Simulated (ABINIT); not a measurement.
## BN (P6_3/mmc): one start, several treatments of the self-energy

How much does the gap of BN (P6_3/mmc) depend on the approximation to the self-energy?

Main program and level: ABINIT 10.8.3; PBE and many-body steps on it, plane waves.

**What was measured.**

- Gap 5.98 eV: direct gap suggested from cathodoluminescence and absorption; cathodoluminescence and optical absorption; bulk crystal (high-quality single crystal, earlier work) (quoted in “Near band gap photoluminescence properties of hexagonal boron nitride”, 2008, arxiv:0804.2760).

## Step 1: Starting point

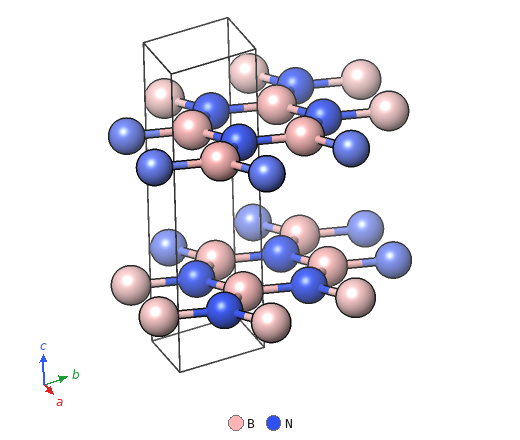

The starting structure, seen slightly off an axis (boron pink, nitrogen blue). 2×2×1 cells are drawn. Some periodic images of atoms are drawn too.

The cell and positions come from the Crystallography Open Database and are kept as given unless a step says otherwise.

## Step 2: Empty states on the mesh, 6×6×2 mesh, 123 bands

This step: ABINIT 10.8.3; DFT, PBE, plane waves, norm-conserving pseudopotentials.

The sums over transitions need many empty states on a uniform mesh; this step solves for them.

Contents of run.abi:

```
acell 3*1.0 Angstrom
rprim 
  2.503989999987 0.000000000003 0.000000000000
  -1.251994999996 2.168518950810 0.000000000000
  0.000000000000 0.000000000000 6.661200000000
ntypat 2
znucl 5 7
natom 4
typat 1 1 2 2
xred 
  0.333333333333 0.666666666667 0.250000000000
  0.666666666667 0.333333333333 0.750000000000
  0.333333333333 0.666666666667 0.750000000000
  0.666666666667 0.333333333333 0.250000000000
pp_dirpath "pseudos"
pseudos "B.upf, N.upf"
ecut 36
ngkpt 6 6 2
nshiftk 1
shiftk 0 0 0
kptopt 1
chksymbreak 0
irdden 1
istwfk *1
nband 123
prtvol 0
optdriver 6
gwr_task "HDIAGO"
paral_kgb 0
occopt 1
indata_prefix "in"
outdata_prefix "out"
tmpdata_prefix "tmp"
```

Started as:

```bash
OMP_NUM_THREADS=1 mpirun -n 8 abinit run.abi > log
```

What it wrote:

```text
.Version 10.8.3 of ABINIT. v10.8.2 released Aug 2026.

 Symmetries : space group P6_3/m m c (#194); Bravais hP (primitive hexag.)
[... echo of the input left out ...]
== DATASET  1 ==================================================================
-   mpi_nproc: 8, omp_nthreads: 1 (-1 if OMP is not activated)

--- !DatasetInfo
iteration_state: {dtset: 1, }
dimensions: {natom: 4, nkpt: 14, mband: 123, nsppol: 1, nspinor: 1, nspden: 1, mpw: 2542, }
cutoff_energies: {ecut:  36.0, pawecutdg:  -1.0, }
[...]
Indirect band gap semiconductor
 Fundamental gap:     4.314 (eV)
   VBM:     2.782 (eV) at k: [ 3.3333E-01,  3.3333E-01,  5.0000E-01]
   CBM:     7.096 (eV) at k: [ 5.0000E-01,  0.0000E+00,  0.0000E+00]
 Direct gap:         4.670 (eV) at k: [ 3.3333E-01,  3.3333E-01,  5.0000E-01]

== END DATASET(S) ==============================================================
================================================================================

 -outvars: echo values of variables after computation  --------
           etotal      0.0000000000E+00
            nband         123
             nkpt          14
          spgroup         194
 [... the other variables as echoed above ...]

 Calculation completed.
```

Run time: 1.7 min. Hardware: 8 MPI ranks of Arm Neoverse N1, shared host; peak memory 3.2 GiB; 14 min of CPU time.

This step gave:

```
gap                                                           : 4.314 eV
k of the valence top                                          : 0.3333, 0.3333, 0.5
k of the conduction bottom                                    : 0.5, 0, 0
least direct gap                                              : 4.670 eV
k points computed                                             : 14
lowest point of the top converged band, above the valence top : 107.8822 eV
```

On this mesh the gap is 4.314 eV.

The density comes from a self-consistent run that is not shown.

## Step 3: Screening, 6×6×2 mesh, 115 bands, screening to 190.5 eV

The RPA dielectric matrix is built and inverted for each q.

This step: RPA screening on PBE, plane waves, norm-conserving pseudopotentials.

Edit run.abi of step 2 so:

```diff
@@ -22,10 +22,11 @@
 chksymbreak 0
-irdden 1
 istwfk *1
-nband 123
-prtvol 0
-optdriver 6
-gwr_task "HDIAGO"
-paral_kgb 0
 occopt 1
+irdwfk 1
+optdriver 3
+nband 115
+ecuteps 7
+inclvkb 2
+awtr 1
+symchi 1
 indata_prefix "in"
```

What it wrote:

```text
.Version 10.8.3 of ABINIT. v10.8.2 released Aug 2026.

 Symmetries : space group P6_3/m m c (#194); Bravais hP (primitive hexag.)
[... echo of the input left out ...]
== DATASET  1 ==================================================================
-   mpi_nproc: 8, omp_nthreads: 1 (-1 if OMP is not activated)

--- !DatasetInfo
iteration_state: {dtset: 1, }
dimensions: {natom: 4, nkpt: 14, mband: 115, nsppol: 1, nspinor: 1, nspden: 1, mpw: 2542, }
cutoff_energies: {ecut:  36.0, pawecutdg:  -1.0, }
electrons: {nelect:   1.60000000E+01, charge:   0.00000000E+00, occopt:   1.00000000E+00, tsmear:   1.00000000E-02, }

 SCREENING: Calculation of the susceptibility and dielectric matrices

 Based on a program developped by R.W. Godby, V. Olevano, G. Onida, and L. Reining.
 Incorporated in ABINIT by V. Olevano, G.-M. Rignanese, and M. Torrent.
.Using double precision arithmetic ; gwpc =  8

[... cell and pseudopotentials left out ...]
--------------------------------------------------------------------------------

 ==== K-mesh for the wavefunctions ====
 Number of points in the irreducible wedge :    14
[... list of points left out ...]
 Together with 24 symmetry operations and time-reversal symmetry
 yields    72 points in the full Brillouin Zone.

 ==== Q-mesh for the screening function ====
 Number of points in the irreducible wedge :    14
[... list of points left out ...]
 Together with 24 symmetry operations and time-reversal symmetry
 yields    72 points in the full Brillouin Zone.

 setmesh: FFT mesh size selected  =    15x   15x   50
          total number of points  =        11250

 vcoul_init : cutoff-mode = AUXILIARY_FUNCTION
 q-points for optical limit:   1
     1)      0.000010    0.000020    0.000030

- screening: taking advantage of time-reversal symmetry
- Maximum band index for partially occupied states nbvw = 8
- Remaining bands to be divided among processors   nbcw = 107
- Number of bands treated by each node ~13

 Number of electrons calculated from density =   16.0000; Expected =   16.0000
 average of density, n =  0.065550
 r_s =    1.5386
 omega_plasma =   24.6969 [eV]

 calculating chi0 at frequencies [eV] :
  1    0.000000E+00    0.000000E+00
  2    0.000000E+00    2.469694E+01

--------------------------------------------------------------------------------
  q-point number  1        q = ( 0.000000, 0.000000, 0.000000) [r.l.u.]
--------------------------------------------------------------------------------
[... chi0 elements left out ...]
 For q-point:  0.000010 0.000020 0.000030
  dielectric constant =   4.2268
  dielectric constant without local fields =   4.5515

  Average fulfillment of the sum rule on Im[epsilon] for q-point    1 :     86.83  [%]
[... wings left out ...]
  q-point number  2        q = ( 0.166667, 0.000000, 0.000000) [r.l.u.]
--------------------------------------------------------------------------------
[... chi0 elements left out ...]
  Average fulfillment of the sum rule on Im[epsilon] for q-point    2 :     91.96  [%]

 [... 12 further q-points ...]
```

Wall time 73 s (8 MPI ranks); peak memory 1.1 GiB; 9.7 min of CPU time.

This step gave:

```yaml
eps_infinity_with_local_fields_on_this_mesh_along_the_program_s_q_direction: 4.227
the_same_without_local_fields: 4.551
plasma_frequency: 24.70 eV
plane_waves_in_the_screening_matrix: 213
```

Local fields lower ε∞ by 7 %. On a Γ-centred mesh this coarse the value itself is usually too large, while a short band sum pulls it down.

## Step 4: G0W0, Godby-Needs plasmon pole

The self-energy is evaluated for the states that the input lists, and the levels follow from it, in one-shot runs by the linearised quasiparticle equation.

This step: G0W0 on PBE, plane waves, norm-conserving pseudopotentials.

Edit run.abi of step 3 so:

```diff
@@ -25,8 +25,19 @@
 irdwfk 1
-optdriver 3
+optdriver 4
 nband 115
+gwcalctyp 0
+ecutsigx 36
+symsigma 1
+nkptgw 3
+kptgw 
+  0.3333333333 0.3333333333 0.5000000000
+  0.5000000000 0.0000000000 0.0000000000
+  0.0000000000 0.0000000000 0.0000000000
+bdgw 
+  7 10
+  7 10
+  7 10
 ecuteps 7
-inclvkb 2
-awtr 1
-symchi 1
+irdscr 1
+ppmodel 1
 indata_prefix "in"
```

What it wrote:

```text
.Version 10.8.3 of ABINIT. v10.8.2 released Aug 2026.

 Symmetries : space group P6_3/m m c (#194); Bravais hP (primitive hexag.)
[... echo of the input left out ...]
== DATASET  1 ==================================================================
-   mpi_nproc: 8, omp_nthreads: 1 (-1 if OMP is not activated)

--- !DatasetInfo
iteration_state: {dtset: 1, }
dimensions: {natom: 4, nkpt: 14, mband: 115, nsppol: 1, nspinor: 1, nspden: 1, mpw: 2542, }
cutoff_energies: {ecut:  36.0, pawecutdg:  -1.0, }
electrons: {nelect:   1.60000000E+01, charge:   0.00000000E+00, occopt:   1.00000000E+00, tsmear:   1.00000000E-02, }

 SIGMA: Calculation of the GW corrections

 Based on a program developped by R.W. Godby, V. Olevano, G. Onida, and L. Reining.
 Incorporated in ABINIT by V. Olevano, G.-M. Rignanese, and M. Torrent.
.Using double precision arithmetic ; gwpc =  8

[... cell and pseudopotentials left out ...]
--------------------------------------------------------------------------------

 ==== K-mesh for the wavefunctions ====
 Number of points in the irreducible wedge :    14
[... list of points left out ...]
 Together with 24 symmetry operations and time-reversal symmetry
 yields    72 points in the full Brillouin Zone.

 ==== Q-mesh for screening function ====
 Number of points in the irreducible wedge :    14
[... list of points left out ...]
 Together with 24 symmetry operations and time-reversal symmetry
 yields    72 points in the full Brillouin Zone.

 vcoul_init : cutoff-mode = AUXILIARY_FUNCTION
 q-points for optical limit:   1
     1)      0.000010    0.000020    0.000030
 setmesh: FFT mesh size selected  =    24x   24x   72
          total number of points  =        41472

 Number of electrons calculated from density =   16.0000; Expected =   16.0000
 average of density, n =  0.065550
 r_s =    1.5386
 omega_plasma =   24.6969 [eV]

 === KS Band Gaps ===
  >>>> For spin  1
   Minimum direct gap =   4.6696 [eV], located at k-point      :   0.3333  0.3333  0.5000
   Fundamental gap    =   4.3142 [eV], Top of valence bands at :   0.3333  0.3333  0.5000
                                       Bottom of conduction at :   0.5000  0.0000  0.0000
 SIGMA fundamental parameters:
 PLASMON POLE MODEL  1
 number of plane-waves for SigmaX                 2481
 number of plane-waves for SigmaC and W            213
 number of plane-waves for wavefunctions          2481
 number of bands                                   115
 number of independent spin polarizations            1
 number of spinorial components                      1
 number of k-points in IBZ                          14
 number of q-points in IBZ                          14
 number of symmetry operations                      24
 number of k-points in BZ                           72
 number of q-points in BZ                           72
 number of frequencies for dSigma/dE                 9
 frequency step for dSigma/dE [eV]                0.25
 number of omega for Sigma on real axis              0
 max omega for Sigma on real axis  [eV]           0.00
 zcut for avoiding poles [eV]                     0.10

 EPSILON^-1 parameters (SCR file):
 dimension of the eps^-1 matrix on file            213
 dimension of the eps^-1 matrix used               213
 number of plane-waves for wavefunctions          2481
 number of bands                                   115
 number of q-points in IBZ                          14
 number of frequencies                               2
 number of real frequencies                          1
 number of imag frequencies                          1

 matrix elements of self-energy operator (all in [eV])

 Perturbative Calculation

--- !SelfEnergy_ee
iteration_state: {dtset: 1, }
kpoint     : [   0.333,    0.333,    0.500, ]
spin       : 1
KS_gap     :    4.670
QP_gap     :    6.114
Delta_QP_KS:    1.444
data: !SigmaeeData |
     Band     E0 <VxcDFT>   SigX SigC(E0)      Z dSigC/dE  Sig(E)    E-E0       E
        7   2.782 -16.631 -20.009   2.541   0.801  -0.249 -17.301  -0.670   2.112
        8   2.782 -16.631 -20.009   2.541   0.801  -0.249 -17.301  -0.670   2.112
        9   7.451 -10.920  -5.614  -4.371   0.828  -0.208 -10.146   0.774   8.226
       10   7.451 -10.920  -5.614  -4.371   0.828  -0.208 -10.146   0.774   8.226

--- !SelfEnergy_ee
iteration_state: {dtset: 1, }
kpoint     : [   0.500,    0.000,    0.000, ]
spin       : 1
KS_gap     :    4.750
QP_gap     :    6.139
Delta_QP_KS:    1.389
data: !SigmaeeData |
     Band     E0 <VxcDFT>   SigX SigC(E0)      Z dSigC/dE  Sig(E)    E-E0       E
        7   1.355 -14.859 -18.688   2.660   0.801  -0.249 -15.795  -0.937   0.419
        8   2.345 -16.390 -19.991   2.678   0.799  -0.252 -17.127  -0.737   1.608
[...]
--- !SelfEnergy_ee
iteration_state: {dtset: 1, }
kpoint     : [   0.000,    0.000,    0.000, ]
spin       : 1
KS_gap     :    6.581
QP_gap     :    7.707
Delta_QP_KS:    1.126
data: !SigmaeeData |
     Band     E0 <VxcDFT>   SigX SigC(E0)      Z dSigC/dE  Sig(E)    E-E0       E
[...]
8   1.476 -18.428 -22.813   3.272   0.807  -0.238 -19.326  -0.898   0.578
        9   8.056  -8.606  -4.434  -3.903   0.849  -0.178  -8.378   0.228   8.284
       10  13.045 -13.670  -7.110  -4.986   0.801  -0.249 -12.409   1.261  14.306

== END DATASET(S) ==============================================================
================================================================================

 -outvars: echo values of variables after computation  --------
           etotal      0.0000000000E+00
            nband         115
             nkpt          14
          spgroup         194
 [... the other variables as echoed above ...]

 Calculation completed.
```

It took 19 s on 8 MPI ranks; peak memory 1.2 GiB; 2.5 min of CPU time.

Numbers from this step:

```yaml
g0w0_gap_on_the_points_computed: 5.635 eV
starting_gap_on_the_mesh: 4.314 eV
k_of_the_valence_top: 0.3333, 0.3333, 0.5
k_of_the_conduction_bottom: 0.5, 0, 0
z_at_the_valence_top: 0.801
z_at_the_conduction_bottom: 0.835
least_direct_g0w0_gap_on_the_computed_points: 6.114 eV
```

The gap on the mesh goes from 4.31 eV to 5.63 eV, a correction of +1.32 eV.

## Step 5: G0W0, Hybertsen-Louie plasmon pole

Edit run.abi of step 4 so:

```diff
@@ -41,3 +41,3 @@
 irdscr 1
-ppmodel 1
+ppmodel 2
 indata_prefix "in"
```

What it wrote:

```text
.Version 10.8.3 of ABINIT. v10.8.2 released Aug 2026.

 Symmetries : space group P6_3/m m c (#194); Bravais hP (primitive hexag.)
[... echo of the input left out ...]
== DATASET  1 ==================================================================
-   mpi_nproc: 8, omp_nthreads: 1 (-1 if OMP is not activated)

--- !DatasetInfo
iteration_state: {dtset: 1, }
dimensions: {natom: 4, nkpt: 14, mband: 115, nsppol: 1, nspinor: 1, nspden: 1, mpw: 2542, }
cutoff_energies: {ecut:  36.0, pawecutdg:  -1.0, }
electrons: {nelect:   1.60000000E+01, charge:   0.00000000E+00, occopt:   1.00000000E+00, tsmear:   1.00000000E-02, }

 SIGMA: Calculation of the GW corrections

 Based on a program developped by R.W. Godby, V. Olevano, G. Onida, and L. Reining.
 Incorporated in ABINIT by V. Olevano, G.-M. Rignanese, and M. Torrent.
.Using double precision arithmetic ; gwpc =  8

[... cell and pseudopotentials left out ...]
--------------------------------------------------------------------------------

 ==== K-mesh for the wavefunctions ====
 Number of points in the irreducible wedge :    14
[... list of points left out ...]
 Together with 24 symmetry operations and time-reversal symmetry
 yields    72 points in the full Brillouin Zone.

 ==== Q-mesh for screening function ====
 Number of points in the irreducible wedge :    14
[... list of points left out ...]
 Together with 24 symmetry operations and time-reversal symmetry
 yields    72 points in the full Brillouin Zone.

 vcoul_init : cutoff-mode = AUXILIARY_FUNCTION
 q-points for optical limit:   1
     1)      0.000010    0.000020    0.000030
 setmesh: FFT mesh size selected  =    24x   24x   72
          total number of points  =        41472

 Number of electrons calculated from density =   16.0000; Expected =   16.0000
[...]
number of plane-waves for wavefunctions          2481
 number of bands                                   115
 number of q-points in IBZ                          14
 number of frequencies                               2
 number of real frequencies                          1
 number of imag frequencies                          1

 matrix elements of self-energy operator (all in [eV])

 Perturbative Calculation

--- !SelfEnergy_ee
iteration_state: {dtset: 1, }
kpoint     : [   0.333,    0.333,    0.500, ]
spin       : 1
KS_gap     :    4.670
QP_gap     :    6.374
Delta_QP_KS:    1.705
data: !SigmaeeData |
     Band     E0 <VxcDFT>   SigX SigC(E0)      Z dSigC/dE  Sig(E)    E-E0       E
        7   2.782 -16.631 -20.009   2.102   0.837  -0.195 -17.698  -1.068   1.714
        8   2.782 -16.631 -20.009   2.102   0.837  -0.195 -17.698  -1.068   1.714
        9   7.451 -10.920  -5.614  -4.563   0.857  -0.166 -10.283   0.637   8.088
[...]
--- !SelfEnergy_ee
iteration_state: {dtset: 1, }
kpoint     : [   0.500,    0.000,    0.000, ]
spin       : 1
KS_gap     :    4.750
QP_gap     :    6.390
Delta_QP_KS:    1.639
data: !SigmaeeData |
     Band     E0 <VxcDFT>   SigX SigC(E0)      Z dSigC/dE  Sig(E)    E-E0       E
[...]
--- !SelfEnergy_ee
iteration_state: {dtset: 1, }
kpoint     : [   0.000,    0.000,    0.000, ]
spin       : 1
KS_gap     :    6.581
QP_gap     :    7.830
Delta_QP_KS:    1.249
data: !SigmaeeData |
     Band     E0 <VxcDFT>   SigX SigC(E0)      Z dSigC/dE  Sig(E)    E-E0       E
[...]
9   8.056  -8.606  -4.434  -4.148   0.874  -0.144  -8.585   0.021   8.078
       10  13.045 -13.670  -7.110  -5.070   0.841  -0.189 -12.416   1.254  14.299

== END DATASET(S) ==============================================================
================================================================================

 -outvars: echo values of variables after computation  --------
           etotal      0.0000000000E+00
            nband         115
             nkpt          14
          spgroup         194
 [... the other variables as echoed above ...]

 Calculation completed.
```

Elapsed: 19 s, on 8 MPI ranks; peak memory 1.1 GiB.

Numbers from this step:

| Quantity | Value |
| --- | --- |
| G0W0 gap on the points computed | 5.877 eV |
| starting gap on the mesh | 4.314 eV |
| k of the valence top | 0.3333, 0.3333, 0.5 |
| k of the conduction bottom | 0.5, 0, 0 |
| Z at the valence top | 0.837 |
| Z at the conduction bottom | 0.863 |
| least direct G0W0 gap on the computed points | 6.374 eV |

Against G0W0 in ABINIT (6×6×2 mesh, 115 bands, screening to 190.5 eV, Godby-Needs plasmon pole), the gap moves by +0.242 eV.

## Step 6: G0W0, von der Linden-Horsch plasmon pole

Edit run.abi of step 5 so:

```diff
@@ -41,3 +41,3 @@
 irdscr 1
-ppmodel 2
+ppmodel 3
 indata_prefix "in"
```

What it wrote:

```text
.Version 10.8.3 of ABINIT. v10.8.2 released Aug 2026.

 Symmetries : space group P6_3/m m c (#194); Bravais hP (primitive hexag.)
[... echo of the input left out ...]
== DATASET  1 ==================================================================
-   mpi_nproc: 8, omp_nthreads: 1 (-1 if OMP is not activated)

--- !DatasetInfo
iteration_state: {dtset: 1, }
dimensions: {natom: 4, nkpt: 14, mband: 115, nsppol: 1, nspinor: 1, nspden: 1, mpw: 2542, }
cutoff_energies: {ecut:  36.0, pawecutdg:  -1.0, }
[...]
Band     E0 <VxcDFT>   SigX SigC(E0)      Z dSigC/dE  Sig(E)    E-E0       E
[...]
9   8.056  -8.606  -4.434  -4.282   0.889  -0.124  -8.704  -0.098   7.959
       10  13.045 -13.670  -7.110  -5.136   0.856  -0.169 -12.451   1.219  14.264

== END DATASET(S) ==============================================================
================================================================================

 -outvars: echo values of variables after computation  --------
           etotal      0.0000000000E+00
            nband         115
             nkpt          14
          spgroup         194
 [... the other variables as echoed above ...]

 Calculation completed.
```

The job ended after 10 s (8 MPI ranks; peak memory 1.1 GiB; 81 s of CPU time).

This step gave:

```yaml
g0w0_gap_on_the_points_computed: 5.624 eV
starting_gap_on_the_mesh: 4.314 eV
k_of_the_valence_top: 0.3333, 0.3333, 0.5
k_of_the_conduction_bottom: 0.5, 0, 0
least_direct_g0w0_gap_on_the_computed_points: 6.116 eV
```

Against G0W0 in ABINIT (6×6×2 mesh, 115 bands, screening to 190.5 eV, Godby-Needs plasmon pole), the gap moves by −0.011 eV.

(Part 1 of 2 ends here.)

[Paths, hosts, dates, memory and timing lines, banners, echoed tables and standing remarks are left out of the program output.]

[Logs are printed without paths, hosts, clocks, repeated set-up lines and the standing remarks that a program may print on its own settings, such as how far it seeks lower states.]

[Runs of the session that timed out or met a known fault of the program may be left out.]

[Hosts, paths, dates, database ids (printed as entryN), source tags and the programs' standing remarks are cut or masked in the printed files.]

[G0W0 gaps are taken among the corrected bands and points alone; a level outside them can change the order at an edge.]

[Where the unnamed code stands beside ABINIT at settings called matched, ABINIT's density can come from a denser mesh and the files from another edition; pairs whose starting gaps differed by over 0.03 eV were left out, so agreement reads better than it is.]
